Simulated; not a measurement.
**V_B-H2 (0) in a 54-atom cell of BP (F-43m)**

How does the lattice of BP (F-43m) respond to V_B-H2 at charge 0, and which states lie at the filling edge? The model is a cell of 54 host atoms with 1 B taken out and 2 H put in.

Method: plane-wave PAW DFT, r2SCAN; relaxation and single points of a defect supercell.

## (1) The starting structure

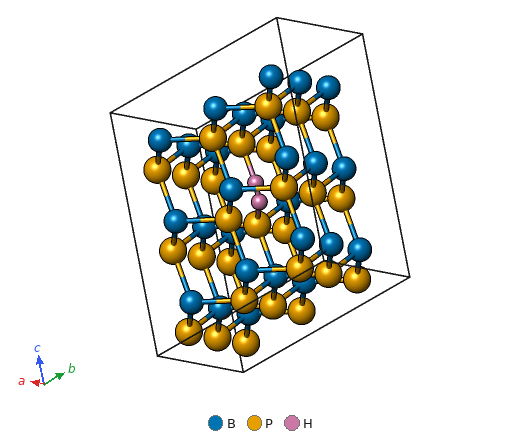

The starting structure, seen slightly off an axis (boron blue, phosphorus orange, hydrogen pink).

The cell holds 55 atoms: 26 B, 27 P and 2 H. Its edges and angles: a = 9.623 Å, b = 9.623 Å, c = 9.623 Å, α = 60.0°, β = 60.0°, γ = 60.0°. It derives from BP (space group F-43m). Nearest the centre at fractional (0.667, 0.333, 0.667): H55 at 0.46 Å, H54 at 0.46 Å, P22 at 1.96 Å, P24 at 1.96 Å, P40 at 1.96 Å, P28 at 1.96 Å, B35 at 3.21 Å, B29 at 3.21 Å.

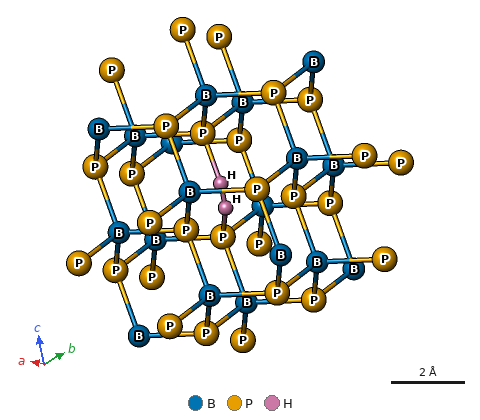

The atoms within 5 Å of the centre.

As a file:

```xyz
55
Lattice="0.0000 6.8046 6.8046 6.8046 0.0000 6.8046 6.8046 6.8046 0.0000" Properties=species:S:1:pos:R:3 pbc="T T T"
B     0.0000    0.0000    0.0000
P     3.4023    3.4023    3.4023
B     2.2682    2.2682    0.0000
P     5.6705    5.6705    3.4023
B     4.5364    4.5364    0.0000
P     7.9386    7.9386    3.4023
B     2.2682    0.0000    2.2682
P     5.6705    3.4023    5.6705
B     4.5364    2.2682    2.2682
P     7.9386    5.6705    5.6705
B     6.8046    4.5364    2.2682
P    10.2068    7.9386    5.6705
B     4.5364    0.0000    4.5364
P     7.9386    3.4023    7.9386
B     6.8046    2.2682    4.5364
P    10.2068    5.6705    7.9386
B     9.0727    4.5364    4.5364
P    12.4750    7.9386    7.9386
B     0.0000    2.2682    2.2682
P     3.4023    5.6705    5.6705
B     2.2682    4.5364    2.2682
P     5.6705    7.9386    5.6705
B     4.5364    6.8046    2.2682
P     7.9386   10.2068    5.6705
B     2.2682    2.2682    4.5364
P     5.6705    5.6705    7.9386
B     4.5364    4.5364    4.5364
P     7.9386    7.9386    7.9386
B     6.8046    6.8046    4.5364
P    10.2068   10.2068    7.9386
B     4.5364    2.2682    6.8046
P     7.9386    5.6705   10.2068
B     6.8046    4.5364    6.8046
P    10.2068    7.9386   10.2068
B     9.0727    6.8046    6.8046
P    12.4750   10.2068   10.2068
B     0.0000    4.5364    4.5364
P     3.4023    7.9386    7.9386
B     2.2682    6.8046    4.5364
P     5.6705   10.2068    7.9386
B     4.5364    9.0727    4.5364
P     7.9386   12.4750    7.9386
B     2.2682    4.5364    6.8046
P     5.6705    7.9386   10.2068
B     4.5364    6.8046    6.8046
P     7.9386   10.2068   10.2068
P    10.2068   12.4750   10.2068
B     4.5364    4.5364    9.0727
P     7.9386    7.9386   12.4750
B     6.8046    6.8046    9.0727
P    10.2068   10.2068   12.4750
B     9.0727    9.0727    9.0727
P    12.4750   12.4750   12.4750
H     6.5373    8.8055    6.5373
H     7.0718    9.3400    6.5373
```

The host's dielectric constants go in as inputs: 9.31 for the electrons alone, 9.42 with the ions, computed on the host (DFPT, PBEsol, on the r2SCAN cell), and a cell off the functional's own equilibrium shifts the ionic part.

The cell's shortest repeat is 9.6 Å.

The total moment is held at 1 μB.

## (2) Relaxing the atoms, r2SCAN

Each atom starts 0.05 Å or so off its site in a random direction: a symmetric start keeps its symmetry, and would miss off-centre moves and Jahn–Teller distortions. Forces are taken on a 2×2×2 shifted mesh. The electron count is odd, so at least one spin is unpaired; this run locks the moment at 1 μB.

File q0_M1.relax/input.yaml:

```yaml
crystal:
  lattice:
    - [0.0, 2.26818541, 2.26818541]
    - [2.26818541, 0.0, 2.26818541]
    - [2.26818541, 2.26818541, 0.0]
  atoms:
    - { symbol: B, position: [0.0, 0.0, 0.0] }
    - { symbol: P, position: [0.75, 0.75, 0.75] }
  supercell: [3, 3, 3]
  defects:
    - { vacancy: 46 }
    - { interstitial: { symbol: H, position: [0.647028, 0.313695, 0.647028] } }
    - { interstitial: { symbol: H, position: [0.647028, 0.313695, 0.725582] } }
basis:
  ecutwfc: 500
  xc_grid: 2
hamiltonian:
  xc: r2scan
  pseudopotentials: { kind: paw, paw: { folder: soft_1 } }
kpoints:
  mp_grid: { grid: [2, 2, 2], shift: [0.5, 0.5, 0.5] }
magnetization:
  spin_polarized: true
  initial_magnetization: 1
  spin_locking: { lock_magnetization: hard }
scf:
  occupations: { method: fixed }
  max_iter: 60
output:
  forces: true
  charged_corrections:
    epsilon: 9.31
    static_epsilon: 9.42
    defect_position: [0.666667, 0.333333, 0.666667]
relax:
  f_tol: 0.02
  max_steps: 80
  random_displacement: { amplitude: 0.05, seed: 1522 }
checkpoint:
  write: "../q0_M1.relax.run"
  compress: false
  write_wavefunctions: true
  write_every: 100000
```

Run with:

```bash
> dft run input.yaml --threads 4 --pin off --max-ram 7536MiB --backend cpu --events-out ev --progress --plain --runs-dir out
```

Numbers of over 12 decimals in the logs are rounded to 6 here.

What it wrote:

```text
[... repeated set-up lines and file paths are left out, and long positions are rounded to six places ...]
Warning: This run holds its total moment fixed (magnetization.spin_locking.lock_magnetization: hard) and mixes its density by anderson or broyden (scf.mixing.algorithm, typed or taken by auto). [...]
Engine: dft, aarch64-unknown-linux-gnu
Pseudopotentials: kind: paw
Pseudopotential: B, paw, valence charge 3, recommended cutoff 500 eV (meta_gga), soft_1/B.paw
Pseudopotential: P, paw, valence charge 5, recommended cutoff 500 eV (meta_gga), soft_1/P.paw
Pseudopotential: H, paw, valence charge 1, recommended cutoff 500 eV (meta_gga), soft_1/H.paw
Functional definition: r2SCAN
  parameter k0 = 0.174
  parameter k1 = 0.065
  parameter a1 = 4.9479
  exchange = r2scan_x(k0 = k0, k1 = k1, a1 = a1)
  correlation = r2scan_c
Crystal: 55 atoms, lattice volume = 630.129 Å³
Basis set: ecut = 500 eV, 16049 PW (Γ), exchange–correlation on 144×144×144 points (8 copies of the dense FFT grid, shifted against one another)
Bands: 163, of which v1, the nominal top of the filled ones, is band 108 counted from 1 (107 counted from 0)
Symmetry: 1 space group operations
k-points: 4 of 8 (time reversal used)
Non-local potential: B, projectors of the file, l = 0: 2, l = 1: 2, l = 2: 1
Non-local potential: P, projectors of the file, l = 0: 2, l = 1: 2, l = 2: 1
Non-local potential: H, projectors of the file, l = 0: 2, l = 1: 1
PAW form: soft (Blöchl's): semilocal exchange-correlation on the pseudo side does not see the compensation charge
PAW frozen core: B, regenerated for the run's functional (the file was generated under x = pbe(κ = 0.804, μ = 0.219515), c = pbe(β = 0.066725))
PAW frozen core: P, regenerated for the run's functional (the file was generated under x = pbe(κ = 0.804, μ = 0.219515), c = pbe(β = 0.066725))
PAW one-centre angular grid: B, 302 points (default); XC on 223 of its mesh's 2233 points in the sphere
PAW one-centre angular grid: P, 302 points (default); XC on 160 Gauss nodes
PAW one-centre angular grid: H, 302 points (default); XC on 160 Gauss nodes
Initial density: superposition of atomic densities (chi_scale 0.1, normalization cell)
Starting moments: Σ|m| = 1 μB on 55 of 55 sites
Initial wavefunctions: pseudopotential atomic-orbital guess
Functional: x = r2scan, c = r2scan; τ floored in thin density (d = 2e-4 eV/Å³)
SCF iter   1: F=—  HF=-24629.033932 eV  |F-HF|=—  |Δ(HF+E_count)|=         —  Δρ=4.25e-2 (↑4.25e-2 ↓4.25e-2)  dr2=4.86e1  dr2_τ=1.39e0  dr2_m=4.12e-2  M=1.000 μB ∫|m|=1.003 μB  β_m=1.20  ethr=3.10e-3  ⟨swp⟩=5.8  Hψ=4646  notcnv=0  defer=416
preconditioner: auto → Resta (q_TF=auto, 2.281 Å⁻¹)  ε∞=4.4  [insulator: Δε(μ)=0.083 eV  Ē_g=11.714 eV  n_scr=136 (ndim 8)  ℏωp=21.7 eV  f_vac=0.000  ε∞_Penn≈4.4]
spin=Collinear: Resta preconditioning applied to the charge; magnetization (m = ρ↑ − ρ↓) channel mixes plain (no charge-response kernel on spin).
SCF iter   2: F=—  HF=-24622.607317 eV  |F-HF|=—  |Δ(HF+E_count)|=    6.43e0  Δρ=2.94e-2 (↑2.94e-2 ↓2.94e-2)  dr2=2.19e1  dr2_τ=4.86e-2  dr2_m=7.15e-4  M=1.000 μB ∫|m|=1.073 μB  β_m=1.20  ethr=3.10e-3  ⟨swp⟩=2.0  Hψ=2030  notcnv=0  defer=415  κ⁻¹=1.0e0(r=1)
SCF iter   3: F=—  HF=-24619.384177 eV  |F-HF|=—  |Δ(HF+E_count)|=    3.22e0  Δρ=1.04e-2 (↑1.03e-2 ↓1.04e-2)  dr2=2.46e0  dr2_τ=9.86e-3  dr2_m=1.20e-3  M=1.000 μB ∫|m|=1.135 μB  β_m=1.20  ethr=3.10e-3  ⟨swp⟩=2.0  Hψ=1825  notcnv=0  defer=417  κ⁻¹=6.3e-2(r=2)
SCF iter   4: F=—  HF=-24619.307180 eV  |F-HF|=—  |Δ(HF+E_count)|=   7.70e-2  Δρ=5.17e-3 (↑5.17e-3 ↓5.15e-3)  dr2=7.06e-1  dr2_τ=1.99e-3  dr2_m=1.50e-4  M=1.000 μB ∫|m|=1.115 μB  β_m=1.20  ethr=1.15e-3  ⟨swp⟩=2.4  Hψ=1454  notcnv=0  defer=428  κ⁻¹=6.9e-3(r=3)
SCF iter   5: F=—  HF=-24619.276287 eV  |F-HF|=—  |Δ(HF+E_count)|=   3.09e-2  Δρ=1.08e-3 (↑1.08e-3 ↓9.92e-4)  dr2=1.61e-2  dr2_τ=5.62e-4  dr2_m=5.64e-4  M=1.000 μB ∫|m|=1.086 μB  β_m=1.20  ethr=3.28e-4  ⟨swp⟩=2.8  Hψ=1927  notcnv=0  defer=428  κ⁻¹=2.0e-4(r=4)
SCF iter   6: F=—  HF=-24619.281580 eV  |F-HF|=—  |Δ(HF+E_count)|=   5.29e-3  Δρ=7.41e-4 (↑7.18e-4 ↓7.41e-4)  dr2=7.77e-3  dr2_τ=1.70e-4  dr2_m=1.51e-5  M=1.000 μB ∫|m|=1.091 μB  β_m=1.20  ethr=7.51e-6  ⟨swp⟩=3.0  Hψ=1688  notcnv=0  defer=428  κ⁻¹=1.0e-4(r=5)
SCF iter   7: F=—  HF=-24619.285000 eV  |F-HF|=—  |Δ(HF+E_count)|=   3.42e-3  Δρ=2.66e-4 (↑2.60e-4 ↓2.66e-4)  dr2=8.03e-4  dr2_τ=2.14e-5  dr2_m=3.74e-5  M=1.000 μB ∫|m|=1.099 μB  β_m=1.20  ethr=3.61e-6  ⟨swp⟩=2.1  Hψ=2035  notcnv=0  defer=428  κ⁻¹=2.9e-5(r=6)
SCF iter   8: F=—  HF=-24619.285693 eV  |F-HF|=—  |Δ(HF+E_count)|=   6.93e-4  Δρ=1.41e-4 (↑1.32e-4 ↓1.41e-4)  dr2=3.18e-4  dr2_τ=3.21e-6  dr2_m=4.57e-6  M=1.000 μB ∫|m|=1.096 μB  β_m=1.20  ethr=3.74e-7  ⟨swp⟩=2.2  Hψ=1762  notcnv=0  defer=428  κ⁻¹=4.5e-6(r=7)
SCF iter   9: F=—  HF=-24619.285844 eV  |F-HF|=—  |Δ(HF+E_count)|=   1.51e-4  Δρ=3.57e-5 (↑3.57e-5 ↓3.44e-5)  dr2=2.31e-5  dr2_τ=3.38e-7  dr2_m=6.26e-7  M=1.000 μB ∫|m|=1.093 μB  β_m=1.20  ethr=1.48e-7  ⟨swp⟩=3.0  Hψ=1792  notcnv=0  defer=428  κ⁻¹=1.1e-6(r=8)
SCF iter  10: F=—  HF=-24619.285855 eV  |F-HF|=—  |Δ(HF+E_count)|=   1.17e-5  Δρ=1.14e-5 (↑1.14e-5 ↓1.11e-5)  dr2=2.04e-6  dr2_τ=1.33e-7  dr2_m=9.26e-8  M=1.000 μB ∫|m|=1.093 μB  β_m=1.20  ethr=4.65e-9  ⟨swp⟩=5.0  Hψ=3494  notcnv=0  κ⁻¹=2.4e-7(r=8)
SCF iter  11: F=-24619.285854 eV  HF=-24619.285855 eV  |F-HF|=8.33e-7  |Δ(HF+E_count)|=   8.82e-7  Δρ=6.31e-6 (↑6.18e-6 ↓6.31e-6)  dr2=6.34e-7  dr2_τ=5.41e-8  dr2_m=7.48e-9  M=1.000 μB ∫|m|=1.094 μB  ethr=9.50e-10  ⟨swp⟩=4.0  Hψ=3006  notcnv=0
SCF 1 converged in 11 iterations: F = -24619.285854 eV  dr2 = 6.34e-7
  greatest PAW one-centre occupation: 0.787 electrons in one spin orbital (limit 2), on the P atom at site 27 (counted from 0), in its partial waves of l = 0
relax step   1: F+E_penalty+E_count = -24619.28585378 eV  Δ(F+E_penalty+E_count) = +0.000e0 eV  max|allowed force component| = 4.580e0 eV/Å  Δτ_max = 0.0000 Å  (11 SCF iters, dr2 threshold 1.00e-5 eV, accepted)
[... the SCF cycles and remarks between the steps are left out from here to the last step ...]
relax step   2: F+E_penalty+E_count = -24621.56707561 eV  Δ(F+E_penalty+E_count) = -2.281e0 eV  max|allowed force component| = 2.008e0 eV/Å  Δτ_max = 0.1909 Å  (8 SCF iters, dr2 threshold 1.00e-4 eV, accepted)
relax step   3: F+E_penalty+E_count = -24622.24270263 eV  Δ(F+E_penalty+E_count) = -6.756e-1 eV  max|allowed force component| = 7.532e-1 eV/Å  Δτ_max = 0.1486 Å  (7 SCF iters, dr2 threshold 1.00e-4 eV, accepted)
[...]
SCF iter   1: F=—  HF=-24622.409407 eV  |F-HF|=—  |Δ(HF+E_count)|=         —  Δρ=8.23e-4 (↑7.88e-4 ↓8.23e-4)  dr2=8.87e-3  dr2_τ=3.30e-4  dr2_m=2.23e-5  M=1.000 μB ∫|m|=1.093 μB  β_m=1.20  ethr=4.22e-5  ⟨swp⟩=5.6  Hψ=2624  notcnv=0  defer=428
SCF iter   2: F=—  HF=-24622.410704 eV  |F-HF|=—  |Δ(HF+E_count)|=   1.30e-3  Δρ=5.93e-4 (↑5.88e-4 ↓5.93e-4)  dr2=4.60e-3  dr2_τ=2.88e-5  dr2_m=8.04e-7  M=1.000 μB ∫|m|=1.094 μB  β_m=1.20  ethr=4.13e-6  ⟨swp⟩=2.2  Hψ=1817  notcnv=0  defer=428  κ⁻¹=1.0e0(r=1)
SCF iter   3: F=—  HF=-24622.410692 eV  |F-HF|=—  |Δ(HF+E_count)|=   1.22e-5  Δρ=1.76e-4 (↑1.76e-4 ↓1.71e-4)  dr2=4.04e-4  dr2_τ=2.33e-6  dr2_m=9.36e-7  M=1.000 μB ∫|m|=1.094 μB  β_m=1.20  ethr=2.14e-6  ⟨swp⟩=2.2  Hψ=1482  notcnv=0  defer=428  κ⁻¹=7.6e-2(r=2)
SCF iter   4: F=—  HF=-24622.410733 eV  |F-HF|=—  |Δ(HF+E_count)|=   4.08e-5  Δρ=4.45e-5 (↑4.45e-5 ↓4.42e-5)  dr2=5.42e-5  dr2_τ=1.22e-7  dr2_m=1.38e-7  M=1.000 μB ∫|m|=1.094 μB  β_m=1.20  ethr=1.88e-7  ⟨swp⟩=2.4  Hψ=1661  notcnv=0  defer=420  κ⁻¹=5.1e-3(r=3)
SCF iter   5: F=—  HF=-24622.410526 eV  |F-HF|=—  |Δ(HF+E_count)|=   2.06e-4  Δρ=1.62e-5 (↑1.55e-5 ↓1.62e-5)  dr2=3.82e-6  dr2_τ=5.73e-8  dr2_m=1.19e-7  M=1.000 μB ∫|m|=1.094 μB  β_m=1.20  ethr=2.52e-8  ⟨swp⟩=2.2  Hψ=1614  notcnv=0  defer=408  κ⁻¹=6.4e-4(r=4)
SCF iter   6: F=—  HF=-24622.410528 eV  |F-HF|=—  |Δ(HF+E_count)|=   2.06e-6  Δρ=9.37e-6 (↑9.19e-6 ↓9.37e-6)  dr2=1.25e-6  dr2_τ=1.76e-8  dr2_m=1.30e-8  M=1.000 μB ∫|m|=1.094 μB  β_m=1.20  ethr=1.78e-9  ⟨swp⟩=2.9  Hψ=1693  notcnv=0  defer=409  κ⁻¹=1.6e-4(r=5)
SCF iter   7: F=—  HF=-24622.410529 eV  |F-HF|=—  |Δ(HF+E_count)|=   8.91e-7  Δρ=3.91e-6 (↑3.91e-6 ↓3.50e-6)  dr2=1.80e-7  dr2_τ=2.57e-9  dr2_m=8.48e-9  M=1.000 μB ∫|m|=1.094 μB  β_m=1.20  ethr=5.83e-10  ⟨swp⟩=2.6  Hψ=1756  notcnv=0  defer=409  κ⁻¹=3.0e-5(r=6)
SCF iter   8: F=—  HF=-24622.410530 eV  |F-HF|=—  |Δ(HF+E_count)|=   2.72e-7  Δρ=1.25e-6 (↑1.25e-6 ↓1.25e-6)  dr2=2.32e-8  dr2_τ=3.94e-10  dr2_m=1.29e-9  M=1.000 μB ∫|m|=1.094 μB  β_m=1.20  ethr=4.65e-11  ⟨swp⟩=5.0  Hψ=3583  notcnv=0  κ⁻¹=5.3e-6(r=7)
SCF iter   9: F=-24622.410530 eV  HF=-24622.410530 eV  |F-HF|=7.16e-9  |Δ(HF+E_count)|=   2.11e-8  Δρ=6.88e-7 (↑6.88e-7 ↓6.85e-7)  dr2=7.83e-9  dr2_τ=9.64e-11  dr2_m=5.42e-11  M=1.000 μB ∫|m|=1.094 μB  ethr=1.08e-11  ⟨swp⟩=4.9  Hψ=3224  notcnv=0
SCF 13 converged in 9 iterations: F = -24622.410530 eV  dr2 = 7.83e-9
relax step  13: F+E_penalty+E_count = -24622.41052967 eV  Δ(F+E_penalty+E_count) = -1.988e-3 eV  max|allowed force component| = 1.690e-2 eV/Å  Δτ_max = 0.0461 Å  (9 SCF iters, accepted)
NSCF: frozen V_eff on 4 k-points
the band table was solved once a step of the walk had ended and its energy, with any forces and stress, was formed, with the checks that follow a solve (7982 applications of the Hamiltonian). They found nothing against the state; [...]
iter 1 solved again at ethr=3.64e-12 eV; its pass at ethr=3.10e-3 eV (dr2=7.82e-9 eV) is discarded
SCF iter   1: F=—  HF=-24622.410530 eV  |F-HF|=—  |Δ(HF+E_count)|=         —  Δρ=6.87e-7 (↑6.87e-7 ↓6.84e-7)  dr2=7.81e-9  dr2_τ=9.62e-11  dr2_m=5.40e-11  M=1.000 μB ∫|m|=1.094 μB  β_m=1.20  ethr=3.64e-12  ⟨swp⟩=1.0  Hψ=3640  notcnv=0
SCF iter   2: F=-24622.410530 eV  HF=-24622.410530 eV  |F-HF|=4.42e-9  |Δ(HF+E_count)|=   3.69e-9  Δρ=5.15e-7 (↑5.15e-7 ↓5.15e-7)  dr2=4.45e-9  dr2_τ=4.89e-11  dr2_m=2.32e-12  M=1.000 μB ∫|m|=1.094 μB  ethr=3.63e-12  ⟨swp⟩=2.9  Hψ=2204  notcnv=0
SCF 14 converged in 2 iterations: F = -24622.410530 eV  dr2 = 4.45e-9
NSCF: frozen V_eff on 4 k-points
the band table was solved once a step of the walk had ended and its energy, with any forces and stress, was formed, with the checks that follow a solve (4879 applications of the Hamiltonian). They found nothing against the state; [...]
SCF converged after 2 iterations
Stability not checked: this state was not tested for a lower state beside it, because the mixer in use, unlike msr1, does not test its closes by its own steps (another_mixer; see scf.mixing.algorithm and scf.lower_state_search)
Magnetization: 1.0000 μB (108.0000 up, 107.0000 down)
Absolute magnetization: 1.0963 μB (∫|ρ↑−ρ↓|, with the PAW one-centre terms)
Spin contamination: 0.0051 ħ² per cell (⟨S²⟩ above its minimum at these occupations)
Per-site moments (μB) at R_I (Å): [(0.000396049, 0.809262), (0.013541, 0.808181), (0.000271441, 0.809279), [... 52 left out ...]
Free energy (F): -24622.410530 eV
Harris-Foulkes:  -24622.410530 eV  (|F-HF|=4.42e-9)
Internal energy: -24622.410530 eV  (E = F + TS)
E sigma→0 (E₀):  -24622.410530 eV
Fermi energy:    9.476104 (↑ 9.565476, ↓ 9.259981) eV
--- Per-component energies (eV) ---
  E_band       = 486.420308
  E_kinetic    = 3244.442552
  E_local      = -1683.402406  (includes V_loc(G=0)·N_el)
  E_nonlocal   = 1044.828300
  E_hartree    = 476.527869
  E_xc         = -2728.909119
  E_vxc        = -2929.862071  (∫ρ·V_xc dr)
  E_paw        = -17354.147865  (= ΣΔE_a)
  E_vpaw       = -275.722385  (= ΣTr[D̂ρ^β])
  E_aug_tail   = -0.000138  (compensation charges beyond the density's cutoff)
  E_vtau       = 133.080726  (kinetic-family band-sum trace: ∫τ·v_τ [+ j·A + Jᵃ·Aᵃ] dr)
  E_ewald      = -7618.817486
  E_core_change = -2.932238  (= ΣΔE_core)
  E_smearing   = -0.000000  (= −TS)
  E_closure    = -0.000000  (closes the sum)
  Σ components = -24622.410530   (vs F -24622.410530, Δ=0.00e0)
--- Forces (eV/Å), atoms counted from 1 ---
  atom   1  B      0.00134589    -0.00102560    -0.00317383
  atom   2  P     -0.00312965     0.00095633     0.00055045
  [... 19 atoms left out ...]
  atom  22  P     -0.00154464     0.00317422    -0.01689305
  [... 1 atom left out ...]
  atom  24  P     -0.00224932    -0.00456065    -0.01415235
  [... 3 atoms left out ...]
  atom  28  P     -0.00120612     0.00284462     0.00719732
  atom  29  B     -0.00993695    -0.00428538    -0.00455535
  [... 5 atoms left out ...]
  atom  35  B     -0.00424353     0.00454068    -0.01061410
  [... 4 atoms left out ...]
  atom  40  P     -0.00415872     0.00515427     0.00881649
  atom  41  B      0.00350563     0.00015934     0.00402953
  [... 3 atoms left out ...]
  atom  45  B      0.00542022     0.00478995     0.01471864
  [... 8 atoms left out ...]
  atom  54  H      0.00779861    -0.00743802     0.00344866
  atom  55  H     -0.00454509     0.01133976     0.00303004
  max |Σ_I F_I| component: 3.66e-3 eV/Å
--- Band table (eV; the first three rows and the last of 8) ---
  k-point 0 ↑: bands = ["-7.0632", "-6.0404", "-5.4300", "-5.3647", [... 155 left out ...] "15.6077", "15.6854", "15.6899", "16.6964"]
  k-point 1 ↑: bands = ["-6.7226", "-6.3722", "-6.0189", "-5.6965", [... 155 left out ...] "15.6252", "15.6989", "15.7121", "15.7528"]
  [... further k-points left out ...]
--- Relaxed structure (13 steps of the walk, 12 accepted, 0 SCFs on fresh bases) ---
  F+E_penalty+E_count = -24622.41052967 eV   max|allowed force component| = 1.690e-2 eV/Å
  atoms:
    - { symbol: B, position: [-0.000783, 0.000497, 0.000699] }
    - { symbol: P, position: [0.249092, 0.250243, 0.249670] }
    [... 19 atoms left out ...]
    - { symbol: P, position: [0.574736, 0.246717, 0.574901] }
    [... 1 atom left out ...]
    - { symbol: P, position: [0.578961, 0.242779, 0.937299] }
    [... 3 atoms left out ...]
    - { symbol: P, position: [0.582980, 0.592008, 0.580166] }
    - { symbol: B, position: [0.329002, 0.334196, 0.665846] }
    [... 5 atoms left out ...]
    - { symbol: B, position: [0.334553, 0.666291, 0.666187] }
    [... 4 atoms left out ...]
    - { symbol: P, position: [0.923986, 0.251125, 0.578755] }
    - { symbol: B, position: [0.666060, 0.000226, 0.667444] }
    [... 3 atoms left out ...]
    - { symbol: B, position: [0.665036, 0.333455, 0.329886] }
    [... 8 atoms left out ...]
    - { symbol: H, position: [0.629962, 0.332234, 0.609813] }
    - { symbol: H, position: [0.665216, 0.297486, 0.761371] }
```

Wall time 12 min (4 threads of Arm Neoverse V1, shared host); peak memory 3.5 GiB.

(Part 1 of 2 ends here.)

[Logs are printed without paths, hosts, clocks, repeated set-up lines and the standing remarks that a program may print on its own settings, such as how far it seeks lower states.]

[Hosts, paths, dates, database ids (printed as entryN), source tags and the programs' standing remarks are cut or masked in the printed files.]

[A defect's name tells the site on which it was built; relaxed atoms can leave that site.]

[For some hosts the program warned that the k-mesh of the response run may be too coarse for force constants and the static dielectric constant; such warnings are not shown here.]
